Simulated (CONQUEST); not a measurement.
# SbPb: 7 runs along one coordinate

System: SbPb (Cmmm, 4 atoms in the cell).
Method: Kohn-Sham DFT of a periodic cell, PBEsol, PseudoDojo NC PBEsol, no spin polarisation (CONQUEST 1.3).

The 7 runs differ only in the geometry, by an even scaling of the cell at fixed fractional positions. The structure derives from a Materials Project entry.

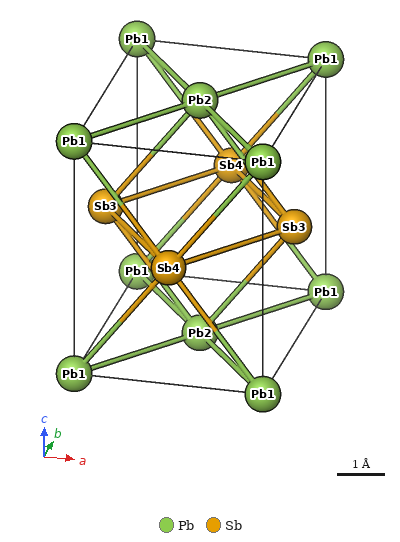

Figure 1. The structure of run 4 (ball-and-stick view of the cell of the calculation, seen at an oblique angle; atoms are numbered from 1 in the order of the input).

**Input of run 4**
```
IO.Title SbPb
IO.Coordinates coords.dat
IO.FractionalAtomicCoords T
IO.Iprint 2
IO.Iprint_init 1
General.NumberOfSpecies 2
General.PseudopotentialType hamann
AtomMove.TypeOfRun static
AtomMove.FullStress T
Grid.PointsAlongX 32
Grid.PointsAlongY 48
Grid.PointsAlongZ 48
DM.SolutionMethod diagon
Diag.MPMesh T
Diag.GammaCentred T
Diag.MPMeshX 6
Diag.MPMeshY 4
Diag.MPMeshZ 4
Diag.kT 0.00099223
minE.SCTolerance 1e-6
Basis.MultisiteSF T
Multisite.LFD T
Multisite.Smear T
SC.MaxIters 100
IO.AtomChargeOutput T
%block ChemicalSpeciesLabel
1 207.200 Pb
2 121.750 Sb
%endblock
%block Pb
Atom.NumberOfSupports 9
Atom.MultisiteRange 8
Atom.LFDRange 8
%endblock
%block Sb
Atom.NumberOfSupports 9
Atom.MultisiteRange 8
Atom.LFDRange 8
%endblock
```

Command:
```bash
Conquest
```

Lattice vectors (Å) and fractional positions of run 4:
```
   4.151642    0.000000    0.000000
   0.000000    5.360658    0.000000
   0.000000    0.000000    5.453475
Pb  0.000000  0.000000  0.000000
Pb  0.500000  0.500000  0.000000
Sb  0.000000  0.500000  0.500000
Sb  0.500000  0.000000  0.500000
```

Run 5 has the same physical settings and fractional positions; its lattice vectors (Å) are:
```
   4.179137    0.000000    0.000000
   0.000000    5.396160    0.000000
   0.000000    0.000000    5.489592
```

**Results, with one run withheld**

```tsv
run	volume per atom (Å³)	free energy per atom, from the lowest run given (meV)	pressure (GPa)
1	28.522	5.92	2.08
2	29.129	0.81	0.97
3	29.736	0.00	−0.16
4	30.342	2.41	−0.93
5	30.949	?	?
6	31.556	16.89	−2.71
7	32.163	28.82	−3.32
```

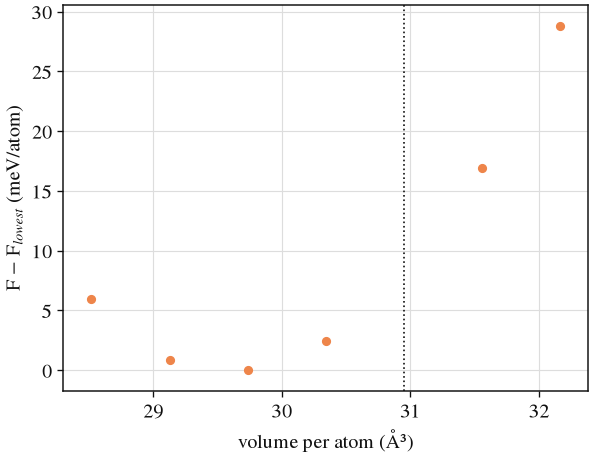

Figure 2. Free energy per atom of the runs given; the dotted line marks run 5.

Fit the runs given and predict run 5.

A cubic polynomial in V^(−2/3) (the Birch–Murnaghan form), fitted to the 6 runs given, misses them by at most 0.17 meV per atom. With x = V^(−2/3) − 0.10313 Å⁻², it reads F = 1.4368 − 2415.8 x + 9.1186e+05 x² − 7.3088e+06 x³ (meV per atom). At run 5 it gives 8.12 meV per atom, and the run itself gives 7.83. The slope of the fit gives a pressure −dF/dV of −1.94 GPa there, and the run prints −1.77 GPa. The two needn't agree exactly: the fit is approximate, and the printed stress is taken on a finite basis. The fit has its minimum at 29.612 Å³ per atom, where V d²F/dV² gives 46.3 GPa. Cell shape and fractional positions are held, so this is the stiffness under even scaling; the relaxed bulk modulus wasn't computed.

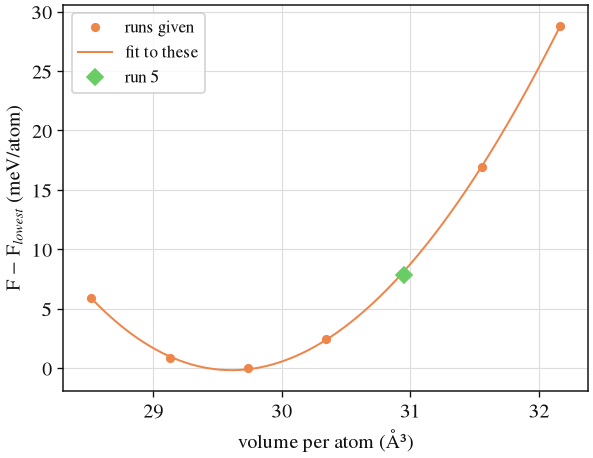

Figure 3. The fit and the withheld run.

**Some lines of the output (run 5)**
```
[...]
          DFT Total Energy                 :      -322.005404045298690 Ha
          Free Energy (E-TS)               :      -322.032526767020840 Ha
          DFT Total Energy                 :      -322.026832453861630 Ha
          Free Energy (E-TS)               :      -322.031038087232503 Ha
          DFT Total Energy                 :      -322.030669031516084 Ha
          Free Energy (E-TS)               :      -322.031027317218616 Ha
          DFT Total Energy                 :      -322.030649286820108 Ha
          Free Energy (E-TS)               :      -322.031025063128880 Ha
          DFT Total Energy                 :      -322.030666380195726 Ha
          Free Energy (E-TS)               :      -322.031025340312340 Ha
          DFT Total Energy                 :      -322.030667960868527 Ha
      | Free Energy as E-TS      =      -322.031025340312340 Ha
      |* DFT total energy        =      -322.030667960868527 Ha
    force: Average pressure:     -1.77436484 GPa
```

Notes: Points of doubt noted for this run: small atomic basis. Spin–orbit coupling is left out, which matters for Pb. With a small basis of atomic orbitals these values can differ much from converged plane-wave results.

Timing: 7 timed runs behind this (PBEsol equation of state) needed 28 to 31 s of wall time each (median 29 s), on one thread of AMD EPYC 9R45 (Zen 5). The hosts were shared with other jobs.
